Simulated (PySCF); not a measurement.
**PH2 (SMILES [PH2]) at U-wB97M-V/cc-pVTZ**

Aim: the vertical doublet–quartet gap of PH2 at U-wB97M-V/cc-pVTZ, from 2 runs. Input form: a Python script.

The results are computed with PySCF 2.14.0.

4 further runs of the same task are left out: 4 set aside as unsound or not needed. Runs told in other sessions of the task aren't counted.

## (1) The system as given

The species is PH2 (3 atoms), meant as a doublet with charge 0. SMILES: `[PH2]`. The shape is that of a GFN2-xTB optimisation.

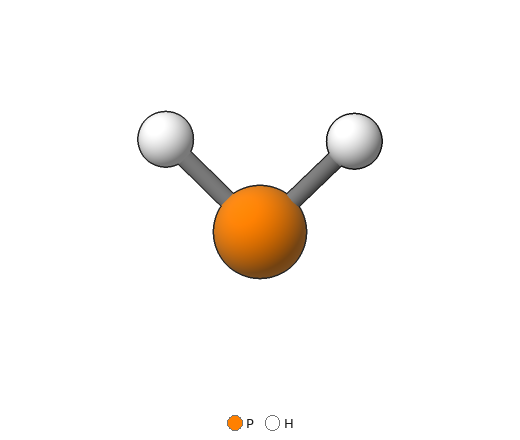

The structure, seen from a chosen angle (phosphorus orange, hydrogen white).

## (2) A single-point energy at U-wB97M-V/cc-pVTZ

start.xyz reads:

```xyz
3
H2P
P      0.514470    -0.302750     0.252680
H      0.111510     1.027360     0.172420
H     -0.625980    -0.724620    -0.425100
```

input.py reads:

```python
# [PH2]
from pyscf import gto, dft

mol = gto.M(
    atom='start.xyz',
    basis='cc-pvtz',
    spin=1,
    verbose=4,
    max_memory=1860,
)

mf = dft.UKS(mol)
mf.xc = 'wb97m-v'
mf.nlcgrids.level = 1
mf.conv_tol = 1e-10
mf.grids.level = 5
mf.kernel()
if not mf.converged:
    mf = mf.newton().run(mf.mo_coeff, mf.mo_occ)

e_tot = mf.e_tot
print('E = %.10f Eh' % e_tot)
```

On the command line:

```console
OMP_NUM_THREADS=1 python input.py
```

What it wrote:

```text
PySCF version 2.14.0

[INPUT] num. atoms = 3
[INPUT] num. electrons = 17
[INPUT] charge = 0
[INPUT] spin (= nelec alpha-beta = 2S) = 1
[INPUT] symmetry False subgroup None
[INPUT] Mole.unit = angstrom
[INPUT] Symbol           X                Y                Z      unit          X                Y                Z       unit  Magmom
[INPUT]  1 P      0.514470000000  -0.302750000000   0.252680000000 AA    0.972207399305  -0.572114584212   0.477495997155 Bohr   0.0
[INPUT]  2 H      0.111510000000   1.027360000000   0.172420000000 AA    0.210723360150   1.941429031333   0.325826578398 Bohr   0.0
[INPUT]  3 H     -0.625980000000  -0.724620000000  -0.425100000000 AA   -1.182930759455  -1.369333344382  -0.803322575553 Bohr   0.0

nuclear repulsion = 11.6692711396351
number of shells = 21
number of NR pGTOs = 91
number of NR cGTOs = 62
basis = cc-pvtz
ecp = {}

******** <class 'pyscf.dft.uks.UKS'> ********
method = UKS
initial guess = minao
damping factor = 0
level_shift factor = 0
DIIS = <class 'pyscf.scf.diis.CDIIS'>
diis_start_cycle = 1
diis_space = 8
diis_damp = 0
SCF conv_tol = 1e-10
SCF conv_tol_grad = None
SCF max_cycles = 50
direct_scf = True
direct_scf_tol = 1e-13
number electrons alpha = 9  beta = 8
XC library pyscf.dft.libxc version 7.0.0
    S. Lehtola, C. Steigemann, M. J.T. Oliveira, and M. A.L. Marques.,  SoftwareX 7, 1–5 (2018)
XC functionals = wb97m-v
radial grids:
    Treutler-Ahlrichs [JCP 102, 346 (1995); DOI:10.1063/1.469408] (M4) radial grids

becke partition: Becke, JCP 88, 2547 (1988); DOI:10.1063/1.454033
pruning grids: <function nwchem_prune>
grids dens level: 5
symmetrized grids: False
atomic radii adjust function: <function treutler_atomic_radii_adjust>
** Following is NLC and NLC Grids **
NLC functional = wb97m-v
radial grids:
    Treutler-Ahlrichs [JCP 102, 346 (1995); DOI:10.1063/1.469408] (M4) radial grids

becke partition: Becke, JCP 88, 2547 (1988); DOI:10.1063/1.454033
pruning grids: <function nwchem_prune>
grids dens level: 1
symmetrized grids: False
atomic radii adjust function: <function treutler_atomic_radii_adjust>
small_rho_cutoff = 0
Set gradient conv threshold to 1e-05
tot grids = 90672
tot grids = 11360
init E= -342.270759645865
[... the frontier-level lines of each cycle are left out ...]

cycle= 1 E= -342.479031252345  delta_E= -0.208  |g|= 0.0779  |ddm|= 0.727
cycle= 2 E= -342.483784822367  delta_E= -0.00475  |g|= 0.0259  |ddm|= 0.0788
cycle= 3 E= -342.484182413129  delta_E= -0.000398  |g|= 0.00554  |ddm|= 0.0216
cycle= 4 E= -342.484232102863  delta_E= -4.97e-05  |g|= 0.00115  |ddm|= 0.00971
cycle= 5 E= -342.48423463505  delta_E= -2.53e-06  |g|= 0.000271  |ddm|= 0.0025
cycle= 6 E= -342.484234769352  delta_E= -1.34e-07  |g|= 0.000102  |ddm|= 0.000533
cycle= 7 E= -342.484234786429  delta_E= -1.71e-08  |g|= 2.97e-05  |ddm|= 0.000167
cycle= 8 E= -342.484234788624  delta_E= -2.2e-09  |g|= 6.99e-06  |ddm|= 7.59e-05
cycle= 9 E= -342.484234788752  delta_E= -1.28e-10  |g|= 1.56e-06  |ddm|= 2.54e-05
cycle= 10 E= -342.484234788756  delta_E= -3.69e-12  |g|= 3.46e-07  |ddm|= 5.24e-06
Extra cycle  E= -342.484234788758  delta_E= -1.76e-12  |g|= 1.48e-07  |ddm|= 6.95e-07
converged SCF energy = -342.484234788758  <S^2> = 0.752688  2S+1 = 2.0026862
E = -342.4842347888 Eh
```

It took 20 s on 1 thread of Arm Neoverse V1, shared host; peak memory 0.34 GiB.

## (3) The quartet at the same level

Edit start.xyz of step 2 so:

```diff
@@ -1,3 +1,3 @@
 3
-H2P
+
 P      0.514470    -0.302750     0.252680
```

run.py reads:

```python
from pyscf import gto, dft

molecule = gto.M(
    atom='start.xyz',
    charge=0,
    max_memory=1860,
    spin=3,
    verbose=3,
    basis='cc-pvtz',
)

myscf = dft.UKS(molecule, xc='wb97m-v')
myscf.nlcgrids.level = 1
myscf.grids.level = 5
myscf.conv_tol = 1e-10
myscf.kernel()
if not myscf.converged:
    myscf = myscf.newton().run(myscf.mo_coeff, myscf.mo_occ)

etot = myscf.e_tot
print(f'total energy: {etot:.8f} hartree')
```

On the command line:

```console
OMP_NUM_THREADS=1 python run.py
```

What it wrote:

```text
WARN: HOMO 0.0596413418953894 >= LUMO -0.332370589549766

converged SCF energy = -342.246245380418  <S^2> = 3.751855  2S+1 = 4.0009274
total energy: -342.24624538 hartree
```

Wall time 20 s (1 thread of Arm Neoverse V1, shared host); peak memory 0.34 GiB.

## (4) Summary of results

At U-wB97M-V/cc-pVTZ:

| quantity | value |
| --- | --- |
| doublet: total energy | -342.48423 Eh |
| doublet: dipole moment | 0.59 D |
| doublet: HOMO energy (highest over α and β) | -9.01 eV |
| doublet: LUMO energy (lowest over α and β) | -1.17 eV |
| doublet: ⟨S²⟩ | 0.753 |
| quartet: total energy | -342.24625 Eh |
| quartet: dipole moment | 0.00 D |
| quartet: HOMO energy (highest over α and β) | -4.06 eV |
| quartet: LUMO energy (lowest over α and β) | -3.32 eV |
| quartet: ⟨S²⟩ | 3.752 |
| vertical energy of the quartet above the doublet | 6.476 eV |

What this shows: At this shape the quartet lies 6.48 eV (149 kcal/mol) above the doublet.
